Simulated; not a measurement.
**The self-interstitial Cu_i (6-fold void) in CuRhO2 (R-3m) at charge +1**

Wanted: the geometry of Cu_i (6-fold void) at charge +1 in CuRhO2 (R-3m), and the states that it brings. We take a cell of 24 host atoms with 1 Cu put in.

Method: plane-wave PAW DFT, PBEsol; relaxation and single points of a defect supercell at fixed charge in a uniform background.

**1. The starting structure**

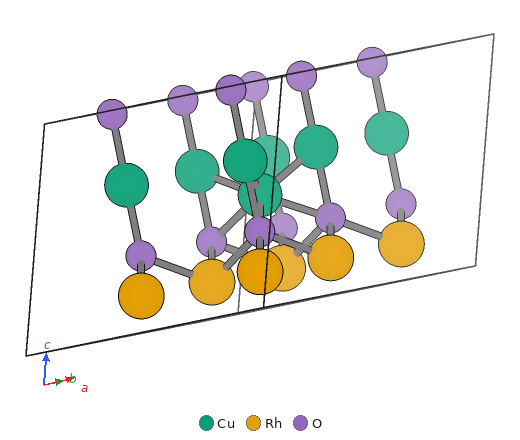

The cell as given, slightly off an axis (copper teal, rhodium orange, oxygen purple).

The cell holds 25 atoms: 7 Cu, 6 Rh and 12 O. Its edges and angles: a = 6.143 Å, b = 9.215 Å, c = 5.911 Å, α = 74.9°, β = 74.9°, γ = 60.0°. It derives from CuRhO2 (space group R-3m). Nearest the centre at fractional (0.860, 0.573, 0.839): Cu25 at 0.00 Å, Cu5 at 1.99 Å, Cu21 at 1.99 Å, Cu9 at 1.99 Å, O7 at 2.00 Å, O23 at 2.00 Å, O11 at 2.00 Å, Rh18 at 2.61 Å. The cell carries charge +1.

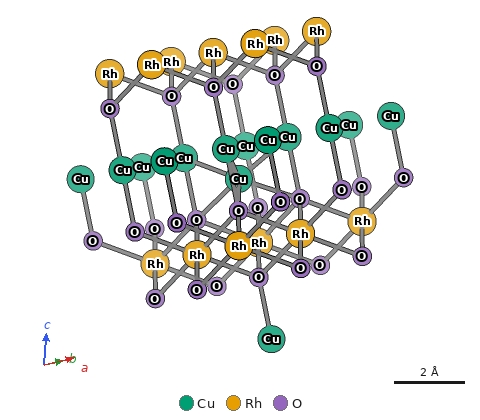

The atoms within 5 Å of the centre.

The host's dielectric constants go in as inputs: (12.56, 12.56, 11.17) for the electrons alone, (14.32, 14.32, 11.77) with the ions, computed on the host (DFPT, PBEsol).

The cell's shortest repeat is 5.9 Å.

**2. Geometry, PBEsol**

Each atom starts 0.05 Å or so off its site in a random direction. Forces are taken at one point at (¼, ¼, ¼). The cell holds 1 electron fewer than the neutral one, with a uniform background that keeps it neutral on the whole.

qp1.relax/input.yaml

```yaml
crystal:
  lattice:
    - [-3.07171626, 5.32036864, 0.0]
    - [-9.21514879, 0.0, 0.0]
    - [-1.53585813, 0.88672811, 5.63838604]
  atoms:
    - { symbol: Cu, position: [0.0, 0.0, 0.0] }
    - { symbol: Rh, position: [0.25, 0.16666667, 0.5] }
    - { symbol: O, position: [0.0538223, 0.03588153, 0.67706623] }
    - { symbol: O, position: [0.4461777, 0.2974518, 0.32293377] }
    - { symbol: Cu, position: [0.0, 0.33333333, 0.0] }
    - { symbol: Rh, position: [0.25, 0.5, 0.5] }
    - { symbol: O, position: [0.0538223, 0.36921486, 0.67706623] }
    - { symbol: O, position: [0.4461777, 0.63078514, 0.32293377] }
    - { symbol: Cu, position: [0.0, 0.66666667, 0.0] }
    - { symbol: Rh, position: [0.25, 0.83333333, 0.5] }
    - { symbol: O, position: [0.0538223, 0.7025482, 0.67706623] }
    - { symbol: O, position: [0.4461777, 0.96411847, 0.32293377] }
    - { symbol: Cu, position: [0.5, 0.0, 0.0] }
    - { symbol: Rh, position: [0.75, 0.16666667, 0.5] }
    - { symbol: O, position: [0.5538223, 0.03588153, 0.67706623] }
    - { symbol: O, position: [0.9461777, 0.2974518, 0.32293377] }
    - { symbol: Cu, position: [0.5, 0.33333333, 0.0] }
    - { symbol: Rh, position: [0.75, 0.5, 0.5] }
    - { symbol: O, position: [0.5538223, 0.36921486, 0.67706623] }
    - { symbol: O, position: [0.9461777, 0.63078514, 0.32293377] }
    - { symbol: Cu, position: [0.5, 0.66666667, 0.0] }
    - { symbol: Rh, position: [0.75, 0.83333333, 0.5] }
    - { symbol: O, position: [0.5538223, 0.7025482, 0.67706623] }
    - { symbol: O, position: [0.9461777, 0.96411847, 0.32293377] }
    - { symbol: Cu, position: [0.860123, 0.573415, 0.839261] }
  host:
    repeats: [2, 3, 1]
    atoms:
      - { symbol: Cu, position: [0.0, 0.0, 0.0] }
      - { symbol: Rh, position: [0.5, 0.5, 0.5] }
      - { symbol: O, position: [0.10764459, 0.10764459, 0.67706623] }
      - { symbol: O, position: [0.89235541, 0.89235541, 0.32293377] }
total_charge: 1
basis:
  ecutwfc: 420
  xc_grid: 2
hamiltonian:
  xc: pbesol
  pseudopotentials: { kind: paw, paw: { folder: soft_1 }, xc_functional: pbe }
kpoints:
  mp_grid: { grid: [1, 1, 1], shift: [0.25, 0.25, 0.25] }
scf:
  occupations: { method: fixed }
  max_iter: 100
output:
  forces: true
  charged_corrections:
    epsilon: [12.56, 12.56, 11.17]
    static_epsilon: [14.32, 14.32, 11.77]
    defect_position: [0.860123, 0.573415, 0.839261]
relax:
  f_tol: 0.01
  max_steps: 80
  random_displacement: { amplitude: 0.05, seed: 5418 }
checkpoint:
  write: "../qp1.relax.run"
  compress: false
  write_wavefunctions: true
  write_every: 100000
```

Started as:

```bash
$ dft run input.yaml --threads 8 --pin off --max-ram 15073MiB --backend cpu --events-out ev --progress --plain --runs-dir out
```

Numbers of over 12 decimals in the logs are rounded to 6 here.

Log:

```text
[... repeated set-up lines and file paths are left out, and long positions are rounded to six places ...]
Engine: dft, x86_64-unknown-linux-gnu
Pseudopotentials: kind: paw
Pseudopotential: Cu, paw, valence charge 19, recommended cutoff 420 eV (normal), soft_1/Cu.paw
Pseudopotential: Rh, paw, valence charge 17, recommended cutoff 420 eV (normal), soft_1/Rh.paw
Pseudopotential: O, paw, valence charge 6, recommended cutoff 420 eV (normal), soft_1/O.paw
Functional definition: PBEsol
  exchange = pbesol_x
  correlation = pbesol_c
Crystal: 25 atoms, lattice volume = 276.439 Å³
Basis set: ecut = 420 eV, 5395 PW (Γ), exchange–correlation on 90×128×80 points (8 copies of the dense FFT grid, shifted against one another)
Bands: 184, of which v1, the nominal top of the filled ones, is band 153 counted from 1 (152 counted from 0)
Symmetry: 1 space group operations
k-points: 1
Non-local potential: Cu, projectors of the file, l = 0: 3, l = 1: 2, l = 2: 3, l = 3: 1
Non-local potential: Rh, projectors of the file, l = 0: 3, l = 1: 2, l = 2: 2, l = 3: 1
Non-local potential: O, projectors of the file, l = 0: 2, l = 1: 2, l = 2: 1
PAW form: soft (Blöchl's): semilocal exchange-correlation on the pseudo side does not see the compensation charge
PAW frozen core: Cu, regenerated for the run's functional, and the local potential with it (the file was generated under x = pbe(κ = 0.804, μ = 0.219515), c = pbe(β = 0.066725))
PAW frozen core: Rh, regenerated for the run's functional, and the local potential with it (the file was generated under x = pbe(κ = 0.804, μ = 0.219515), c = pbe(β = 0.066725))
PAW frozen core: O, regenerated for the run's functional, and the local potential with it (the file was generated under x = pbe(κ = 0.804, μ = 0.219515), c = pbe(β = 0.066725))
PAW one-centre angular grid: Cu, 590 points (default); XC on 64 Gauss nodes
PAW one-centre angular grid: Rh, 590 points (default); XC on 64 Gauss nodes
PAW one-centre angular grid: O, 110 points (default); XC on 64 Gauss nodes
Initial density: superposition of atomic densities (chi_scale 0.1, normalization cell, long waves kept (reshape's long-wave potential 0.62 eV rms))
Initial wavefunctions: pseudopotential atomic-orbital guess
Functional: x = pbesol(κ = 0.804, μ = 0.123457), c = pbesol(β = 0.046)
SCF iter   1: F=—  HF=-90902.549364 eV  |F-HF|=—  |Δ(HF+E_count)|=         —  Δρ=2.05e-1  dr2=2.52e2  ethr=3.10e-3  ⟨swp⟩=4.0  Hψ=509  notcnv=0  defer=25
preconditioner: auto → Resta (q_TF=auto, 2.775 Å⁻¹)  ε∞=9.2  [insulator: Δε(μ)=0.133 eV  Ē_g=11.060 eV  n_scr=100 (ndim 8)  ℏωp=31.7 eV  f_vac=0.006  ε∞_Penn≈9.2]
SCF iter   2: F=—  HF=-90893.173075 eV  |F-HF|=—  |Δ(HF+E_count)|=    9.38e0  Δρ=2.35e-1  dr2=1.42e2  ethr=3.10e-3  ⟨swp⟩=4.0  Hψ=418  notcnv=0  defer=29
SCF iter   3: F=—  HF=-90880.270485 eV  |F-HF|=—  |Δ(HF+E_count)|=    1.29e1  Δρ=7.05e-2  dr2=1.32e1  ethr=3.10e-3  ⟨swp⟩=2.0  Hψ=361  notcnv=0  defer=28
SCF iter   4: F=—  HF=-90878.455610 eV  |F-HF|=—  |Δ(HF+E_count)|=    1.81e0  Δρ=5.12e-2  dr2=3.76e0  ethr=3.10e-3  ⟨swp⟩=2.0  Hψ=312  notcnv=0  defer=27
SCF iter   5: F=—  HF=-90878.196385 eV  |F-HF|=—  |Δ(HF+E_count)|=   2.59e-1  Δρ=2.89e-2  dr2=1.20e0  ethr=1.23e-3  ⟨swp⟩=2.0  Hψ=343  notcnv=0  defer=28
SCF iter   6: F=—  HF=-90878.526596 eV  |F-HF|=—  |Δ(HF+E_count)|=   3.30e-1  Δρ=3.69e-2  dr2=2.50e0  ethr=3.94e-4  ⟨swp⟩=3.0  Hψ=316  notcnv=0  defer=29
SCF iter   7: F=—  HF=-90878.297379 eV  |F-HF|=—  |Δ(HF+E_count)|=   2.29e-1  Δρ=2.18e-2  dr2=8.74e-1  ethr=3.94e-4  ⟨swp⟩=2.0  Hψ=360  notcnv=0  defer=28
SCF iter   8: F=—  HF=-90878.189926 eV  |F-HF|=—  |Δ(HF+E_count)|=   1.07e-1  Δρ=8.97e-3  dr2=1.66e-1  ethr=2.86e-4  ⟨swp⟩=3.0  Hψ=216  notcnv=0  defer=29
SCF iter   9: F=—  HF=-90878.165931 eV  |F-HF|=—  |Δ(HF+E_count)|=   2.40e-2  Δρ=2.04e-3  dr2=1.34e-2  ethr=5.44e-5  ⟨swp⟩=2.0  Hψ=308  notcnv=0  defer=29
SCF iter  10: F=—  HF=-90878.167918 eV  |F-HF|=—  |Δ(HF+E_count)|=   1.99e-3  Δρ=1.45e-3  dr2=6.12e-3  ethr=4.36e-6  ⟨swp⟩=2.0  Hψ=259  notcnv=0  defer=29
SCF iter  11: F=—  HF=-90878.168451 eV  |F-HF|=—  |Δ(HF+E_count)|=   5.33e-4  Δρ=8.25e-4  dr2=2.21e-3  ethr=2.00e-6  ⟨swp⟩=2.0  Hψ=246  notcnv=0  defer=29
SCF iter  12: F=—  HF=-90878.168682 eV  |F-HF|=—  |Δ(HF+E_count)|=   2.31e-4  Δρ=1.14e-3  dr2=2.43e-3  ethr=7.22e-7  ⟨swp⟩=2.0  Hψ=310  notcnv=0  defer=29
SCF iter  13: F=—  HF=-90878.168390 eV  |F-HF|=—  |Δ(HF+E_count)|=   2.92e-4  Δρ=5.52e-4  dr2=5.98e-4  ethr=7.22e-7  ⟨swp⟩=2.0  Hψ=312  notcnv=0  defer=29
SCF iter  14: F=—  HF=-90878.168401 eV  |F-HF|=—  |Δ(HF+E_count)|=   1.14e-5  Δρ=5.05e-4  dr2=4.37e-4  ethr=1.95e-7  ⟨swp⟩=2.0  Hψ=310  notcnv=0  defer=29
SCF iter  15: F=—  HF=-90878.168365 eV  |F-HF|=—  |Δ(HF+E_count)|=   3.61e-5  Δρ=2.27e-4  dr2=1.12e-4  ethr=1.43e-7  ⟨swp⟩=2.0  Hψ=305  notcnv=0  defer=29
SCF iter  16: F=—  HF=-90878.168371 eV  |F-HF|=—  |Δ(HF+E_count)|=   5.84e-6  Δρ=1.00e-4  dr2=2.14e-5  ethr=3.66e-8  ⟨swp⟩=2.0  Hψ=305  notcnv=0  defer=29
SCF iter  17: F=-90878.168370 eV  HF=-90878.168370 eV  |F-HF|=1.85e-7  |Δ(HF+E_count)|=   1.01e-6  Δρ=2.24e-5  dr2=1.37e-6  ethr=8.17e-10  ⟨swp⟩=3.0  Hψ=571  notcnv=0
SCF 1 converged in 17 iterations: F = -90878.168370 eV  dr2 = 1.37e-6
  greatest PAW one-centre occupation: 1.000 electrons in one spin orbital (limit 2), on the Cu atom at site 24 (counted from 0), in its partial waves of l = 0
relax step   1: F+E_penalty+E_count = -90878.16837022 eV  Δ(F+E_penalty+E_count) = +0.000e0 eV  max|allowed force component| = 4.183e0 eV/Å  Δτ_max = 0.0000 Å  (17 SCF iters, dr2 threshold 2.50e-6 eV, accepted)
[... the SCF cycles and remarks between the steps are left out from here to the last step ...]
relax step   2: F+E_penalty+E_count = -90880.18522204 eV  Δ(F+E_penalty+E_count) = -2.017e0 eV  max|allowed force component| = 1.618e0 eV/Å  Δτ_max = 0.1762 Å  (12 SCF iters, dr2 threshold 1.00e-4 eV, accepted)
relax step   3: F+E_penalty+E_count = -90880.74963002 eV  Δ(F+E_penalty+E_count) = -5.644e-1 eV  max|allowed force component| = 3.528e-1 eV/Å  Δτ_max = 0.2000 Å  (12 SCF iters, dr2 threshold 1.00e-4 eV, accepted)
relax step   4: F+E_penalty+E_count = -90880.77395489 eV  Δ(F+E_penalty+E_count) = -2.432e-2 eV  max|allowed force component| = 1.584e-1 eV/Å  Δτ_max = 0.0994 Å  (11 SCF iters, dr2 threshold 7.78e-6 eV, accepted)
relax step   5: F+E_penalty+E_count = -90880.77777012 eV  Δ(F+E_penalty+E_count) = -3.815e-3 eV  max|allowed force component| = 9.956e-2 eV/Å  Δτ_max = 0.0273 Å  (9 SCF iters, dr2 threshold 1.57e-6 eV, accepted)
relax step   6: F+E_penalty+E_count = -90880.78033138 eV  Δ(F+E_penalty+E_count) = -2.561e-3 eV  max|allowed force component| = 2.096e-2 eV/Å  Δτ_max = 0.0077 Å  (7 SCF iters, dr2 threshold 2.00e-6 eV, accepted)
relax step   7: F+E_penalty+E_count = -90880.78038742 eV  Δ(F+E_penalty+E_count) = -5.604e-5 eV  max|allowed force component| = 1.795e-2 eV/Å  Δτ_max = 0.0015 Å  (7 SCF iters, accepted)
relax step   8: F+E_penalty+E_count = -90880.78050920 eV  Δ(F+E_penalty+E_count) = -1.218e-4 eV  max|allowed force component| = 1.485e-2 eV/Å  Δτ_max = 0.0157 Å  (10 SCF iters, accepted)
relax step   9: F+E_penalty+E_count = -90880.78060625 eV  Δ(F+E_penalty+E_count) = -9.705e-5 eV  max|allowed force component| = 8.596e-3 eV/Å  Δτ_max = 0.0082 Å  (8 SCF iters, dr2 threshold 1.51e-7 eV, accepted)
iter 1 solved again at ethr=3.01e-11 eV; its pass at ethr=3.10e-3 eV (dr2=9.22e-8 eV) is discarded
SCF iter   1: F=—  HF=-90880.780728 eV  |F-HF|=—  |Δ(HF+E_count)|=         —  Δρ=6.05e-6  dr2=9.25e-8  ethr=3.01e-11  ⟨swp⟩=1.0  Hψ=478  notcnv=0  defer=27
SCF iter   2: F=—  HF=-90880.780606 eV  |F-HF|=—  |Δ(HF+E_count)|=   1.22e-4  Δρ=5.18e-6  dr2=6.03e-8  ethr=3.01e-11  ⟨swp⟩=4.0  Hψ=581  notcnv=0
SCF iter   3: F=-90880.780606 eV  HF=-90880.780606 eV  |F-HF|=3.13e-8  |Δ(HF+E_count)|=   5.88e-9  Δρ=4.02e-6  dr2=4.30e-8  ethr=1.97e-11  ⟨swp⟩=2.0  Hψ=496  notcnv=0
SCF 10 converged in 3 iterations: F = -90880.780606 eV  dr2 = 4.30e-8
relax step  10: F+E_penalty+E_count = -90880.78060628 eV  Δ(F+E_penalty+E_count) = -2.609e-8 eV  max|allowed force component| = 8.603e-3 eV/Å  Δτ_max = 0.0000 Å  (3 SCF iters, accepted)
NSCF: frozen V_eff on 1 k-points
the band table was solved once a step of the walk had ended and its energy, with any forces and stress, was formed, with the checks that follow a solve (713 applications of the Hamiltonian). They found nothing against the state; [...]
SCF converged after 3 iterations
Free energy (F): -90880.780606 eV
Harris-Foulkes:  -90880.780606 eV  (|F-HF|=3.13e-8)
Internal energy: -90880.780606 eV  (E = F + TS)
E sigma→0 (E₀):  -90880.780606 eV
Fermi energy:    13.329804 eV
--- Per-component energies (eV) ---
  E_band       = -4068.299474
  E_kinetic    = 7037.493640
  E_local      = -51056.134922  (includes V_loc(G=0)·N_el)
  E_nonlocal   = 8703.763132
  E_hartree    = 20935.942768
  E_xc         = -2502.907815
  E_vxc        = -3188.790972  (∫ρ·V_xc dr)
  E_paw        = -35577.480951  (= ΣΔE_a)
  E_vpaw       = -7436.528556  (= ΣTr[D̂ρ^β])
  E_aug_tail   = 0.014628  (compensation charges beyond the density's cutoff)
  E_ewald      = -38424.995164
  E_core_change = 3.524077  (= ΣΔE_core)
  E_smearing   = -0.000000  (= −TS)
  E_closure    = 0.000000  (closes the sum)
  E_deformation_potential = 19.759929  (in the stress; not in F)
  Σ components = -90880.780606   (vs F -90880.780606, Δ=0.00e0)
--- Forces (eV/Å), atoms counted from 1 ---
  atom   1  Cu    -0.00161628    -0.00087536     0.00427328
  atom   2  Rh    -0.00022056     0.00314115    -0.00137514
  atom   3  O     -0.00118164    -0.00036129    -0.00221769
  atom   4  O      0.00257426    -0.00451438    -0.00459727
  atom   5  Cu    -0.00077155     0.00476010    -0.00184725
  atom   6  Rh     0.00241251    -0.00328324     0.00343440
  atom   7  O     -0.00193762    -0.00429237    -0.00143212
  atom   8  O     -0.00468065     0.00819677     0.00101721
  atom   9  Cu     0.00297331     0.00193106    -0.00509305
  atom  10  Rh     0.00075141    -0.00563001     0.00121861
  atom  11  O     -0.00289002     0.00648783     0.00009012
  atom  12  O      0.00119388     0.00640343    -0.00051452
  atom  13  Cu    -0.00098410    -0.00199398     0.00060481
  atom  14  Rh     0.00860241    -0.00102894     0.00059213
  atom  15  O     -0.00008480     0.00072242     0.00031514
  atom  16  O     -0.00041619    -0.00143681     0.00202054
  atom  17  Cu     0.00096349     0.00097488     0.00418814
  atom  18  Rh    -0.00089511    -0.00126929    -0.00339330
  atom  19  O     -0.00034076    -0.00494559    -0.00082691
  atom  20  O      0.00404280    -0.00070308     0.00350776
  atom  21  Cu    -0.00165372    -0.00315092    -0.00118434
  atom  22  Rh    -0.00585597    -0.00475929    -0.00058430
  atom  23  O      0.00374478     0.00478194     0.00139576
  atom  24  O     -0.00246145     0.00069568    -0.00317210
  atom  25  Cu    -0.00127688     0.00015032     0.00359244
  max |Σ_I F_I| component: 1.23e-5 eV/Å
--- Charged-cell corrections in eV (Makov–Payne, q = +1.000 e, ε = [14.320, 14.320, 11.770]) ---
  F (periodic)     = -90880.780606  (uncorrected; the corrections below are reported, never added to it)
  E_corr1          = +0.229787  (monopole, q²α_M/2ε̄L, of the cell on which ε is isotropic)
  F Makov-Payne    = -90880.550819  (F + E_corr1; no measured alignment; for a localised charge, not one spread in a band: unchecked)
  no potential alignment in this run, which stands beside a crystal: run the host's input off dft write-host-input, and read the two finished runs by dft place-levels (neither reads a slab, a wire or a sheet, whose cell leaves a vacuum)
--- Band table (eV) ---
  k-point 0: bands = ["-98.6571", "-98.6195", "-98.5128", "-98.3993", [... 176 left out ...] "22.2102", "22.6227", "22.9090", "23.4804"]
--- Relaxed structure (10 steps of the walk, 10 accepted, 0 SCFs on fresh bases) ---
  F+E_penalty+E_count = -90880.78060628 eV   max|allowed force component| = 8.603e-3 eV/Å
  atoms:
    - { symbol: Cu, position: [0.003030, -0.002138, -0.001967] }
    - { symbol: Rh, position: [0.251911, 0.164909, 0.494375] }
    - { symbol: O, position: [0.054034, 0.037467, 0.673757] }
    - { symbol: O, position: [0.445268, 0.299291, 0.321526] }
    - { symbol: Cu, position: [0.032906, 0.276177, 0.002826] }
    - { symbol: Rh, position: [0.251225, 0.499937, 0.500912] }
    - { symbol: O, position: [0.054661, 0.362922, 0.674812] }
    - { symbol: O, position: [0.435606, 0.633675, 0.324734] }
    - { symbol: Cu, position: [0.019073, 0.696710, 0.007183] }
    - { symbol: Rh, position: [0.248926, 0.836077, 0.496919] }
    - { symbol: O, position: [0.052657, 0.708268, 0.681573] }
    - { symbol: O, position: [0.450625, 0.961337, 0.318224] }
    - { symbol: Cu, position: [0.498390, -0.001270, -0.003306] }
    - { symbol: Rh, position: [0.748315, 0.167357, 0.500133] }
    - { symbol: O, position: [0.551455, 0.038064, 0.675223] }
    - { symbol: O, position: [0.949669, 0.289869, 0.320863] }
    - { symbol: Cu, position: [0.506958, 0.336249, -0.001456] }
    - { symbol: Rh, position: [0.750248, 0.499194, 0.489688] }
    - { symbol: O, position: [0.557483, 0.370010, 0.675311] }
    - { symbol: O, position: [0.948888, 0.634481, 0.325469] }
    - { symbol: Cu, position: [0.431538, 0.691872, 0.004282] }
    - { symbol: Rh, position: [0.748324, 0.836082, 0.498846] }
    - { symbol: O, position: [0.550165, 0.703238, 0.676867] }
    - { symbol: O, position: [0.944161, 0.964351, 0.322050] }
    - { symbol: Cu, position: [0.858516, 0.560295, 0.885641] }
```

It took 14 s on 8 threads of AMD EPYC 9B45 (Zen 5), shared host; peak memory 0.73 GiB.

The steps of the relaxation:

| step | energy less that of the first step (eV) | largest force component (eV/Å) |
| --- | --- | --- |
| 1 | 0.0000 | 4.1829 |
| 2 | -2.0169 | 1.6181 |
| 3 | -2.5813 | 0.3528 |
| 4 | -2.6056 | 0.1584 |
| 5 | -2.6094 | 0.0996 |
| 6 | -2.6120 | 0.0210 |
| 7 | -2.6120 | 0.0179 |
| 8 | -2.6121 | 0.0148 |
| 9 | -2.6122 | 0.0086 |
| 10 | -2.6122 | 0.0086 |

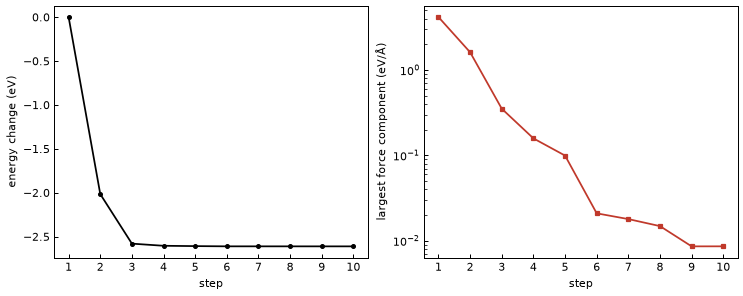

Energy and largest force along the relaxation.

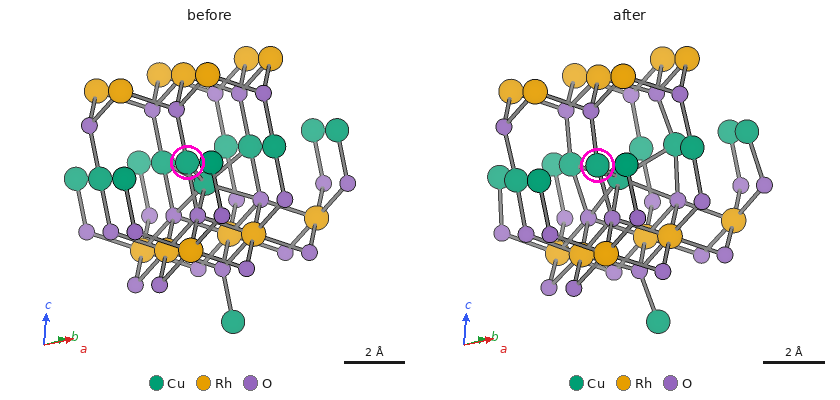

Before and after: the atoms that start within 5 Å of the centre. Cu5, which moves most, is ringed if it is among them.

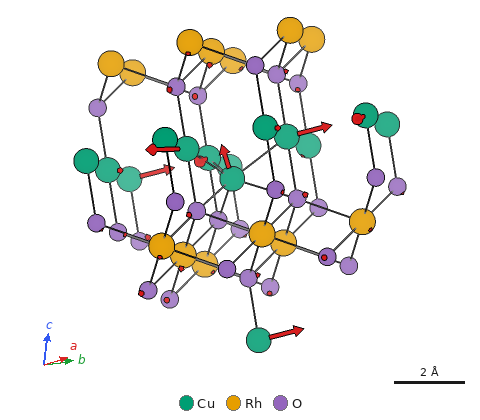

Displacements in the relaxation from the typed sites near the centre, exaggerated, the mean shift taken out; the longest in the cell stands for 0.45 Å.

The atoms that moved most (Å, from the sites as typed, ahead of the random displacement, the mean shift of all atoms taken out):

| atom | dx | dy | dz | length |
| --- | --- | --- | --- | --- |
| Cu5 | 0.418 | 0.180 | 0.010 | 0.455 |
| Cu9 | -0.350 | 0.110 | 0.035 | 0.369 |
| Cu21 | -0.032 | -0.358 | 0.018 | 0.360 |
| Cu25 | 0.051 | 0.035 | 0.256 | 0.263 |
| Rh18 | 0.019 | -0.005 | -0.064 | 0.067 |
| Cu17 | -0.050 | 0.038 | -0.014 | 0.064 |
| O16 | 0.059 | 0.019 | -0.017 | 0.064 |
| O11 | -0.060 | 0.000 | 0.020 | 0.063 |

Final coordinates:

```xyz
25
Lattice="-3.0717 5.3204 0.0000 -9.2151 0.0000 0.0000 -1.5359 0.8867 5.6384" Properties=species:S:1:pos:R:3 pbc="T T T"
Cu    0.0134    0.0144   -0.0111
Rh   -3.0528    1.7786    2.7875
O    -1.5460    0.8849    3.7989
O    -4.6196    2.6541    1.8129
Cu   -2.6504    0.1776    0.0159
Rh   -6.1480    1.7808    2.8243
O    -4.5487    0.8892    3.8049
O    -7.6762    2.6055    1.8310
Cu   -6.4899    0.1078    0.0405
Rh   -9.2324    1.7650    2.8018
O    -7.7353    0.8845    3.8430
O   -10.7318    2.6797    1.7943
Cu   -1.5141    2.6487   -0.0186
Rh   -4.6090    4.4248    2.8199
O    -3.0817    3.5327    3.8072
O    -6.0811    5.3371    1.8092
Cu   -4.6536    2.6959   -0.0082
Rh   -7.6568    4.4258    2.7610
O    -6.1593    3.5648    3.8077
O    -9.2614    5.3370    1.8351
Cu   -7.7078    2.2997    0.0241
Rh  -10.7694    4.4237    2.8127
O    -9.2100    3.5273    3.8164
O   -12.2815    5.3089    1.8158
Cu   -9.1605    5.3529    4.9936
```

The largest force component ends at 0.0086 eV/Å, within the tolerance of 0.01 eV/Å. The energy fell by 2.61 eV, counted from the randomly displaced start.

Neighbours of Cu25 at the end:

| atom | distance (Å) |
| --- | --- |
| O7 | 2.126 |
| O23 | 2.173 |
| O11 | 2.182 |
| Cu5 | 2.263 |
| Cu9 | 2.269 |
| Cu21 | 2.269 |
| Rh6 | 2.787 |
| Rh18 | 2.847 |
| Rh22 | 2.865 |

(Continued in part 2 of 3.)

[Logs are printed without paths, hosts, clocks, repeated set-up lines and the standing remarks that a program may print on its own settings, such as how far it seeks lower states.]

[Hosts, paths, dates, database ids (printed as entryN), source tags and the programs' standing remarks are cut or masked in the printed files.]

[A defect's name tells the site on which it was built; relaxed atoms can leave that site.]

[For some hosts the program warned that the k-mesh of the response run may be too coarse for force constants and the static dielectric constant; such warnings are not shown here.]
